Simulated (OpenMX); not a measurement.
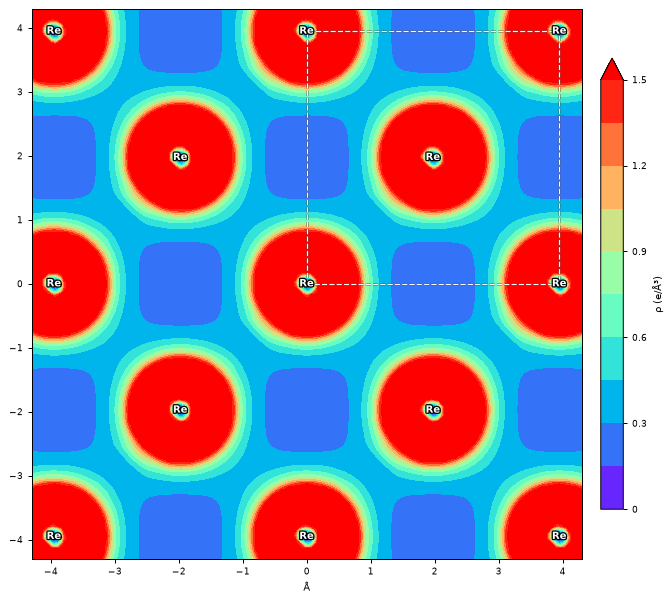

Re. Valence pseudo-density on the (100) plane of the conventional cell.

Space group Fm-3m.

Method: OpenMX, OpenMX Kohn-Sham DFT of a periodic cell, PBE, spin-orbit coupling, OpenMX 2013 PBE set.

```
Re
1.0
     3.95000    0.00000    0.00000
     0.00000    3.95000    0.00000
     0.00000    0.00000    3.95000
Re
4
Direct
  0.00000 0.00000 0.00000
  0.50000 0.50000 0.00000
  0.50000 0.00000 0.50000
  0.00000 0.50000 0.50000
```

> Read the bonding off the picture.

Atoms in the plane: Re.
Re–Re (2.79 Å): the density is about 0.43 e/Å³ at the midpoint.
Between the atoms the lowest density in this plane is 0.2 e/Å³.

The OpenMX run behind this took 21 min of wall time on one thread of Arm Neoverse V1. Launch command: `openmx Re.dat -nt 1 > Re.std`. The host was shared, so the time is rough.
